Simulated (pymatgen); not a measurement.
# CaGa₄: X-ray and neutron lines compared

CaGa₄ in the tetragonal space group I4/mmm; a = 4.328 Å and c = 10.627 Å (computed by DFT). The two patterns below are simulations from the same structure, for Cu Kα radiation (1.5418 Å) and neutrons of 1.622 Å (without magnetic scattering). The axis d doesn’t depend on the wavelength, so lines of the same planes stand at the same place.

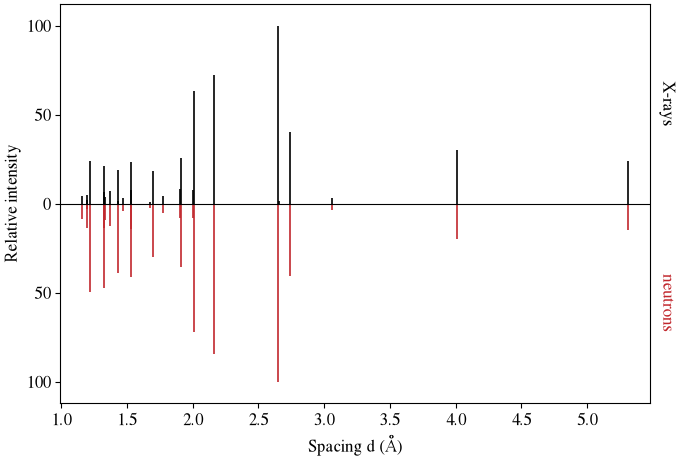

(112), at d = 2.652 Å, is the strongest line with both in the range shown. (312) goes from 21 % with X-rays to 47 % with neutrons. X-rays scatter from electrons, so Ga with 31 of them outweighs Ca with 20, and the atoms' scattering falls off towards small d. Neutrons scatter from nuclei, without such a fall-off, and with scattering lengths that have nothing to do with the number of electrons: 7.3 fm for Ga and 4.7 fm for Ca. The X-ray pattern was computed with the atoms at rest, the neutron pattern with B factors of 0.9 to 1.2 Å². Both patterns are scaled to their strongest line in the range shown, and some weak lines are left out. The run says nothing on whether this crystal structure is the stable one.

Run times and hardware (pymatgen, CaGa4), all on 1 thread of Arm Neoverse V2, shared host:

| run | wall time |
| --- | --- |
| X-ray powder pattern | 1.3 s |
| neutron powder pattern | 1.2 s |
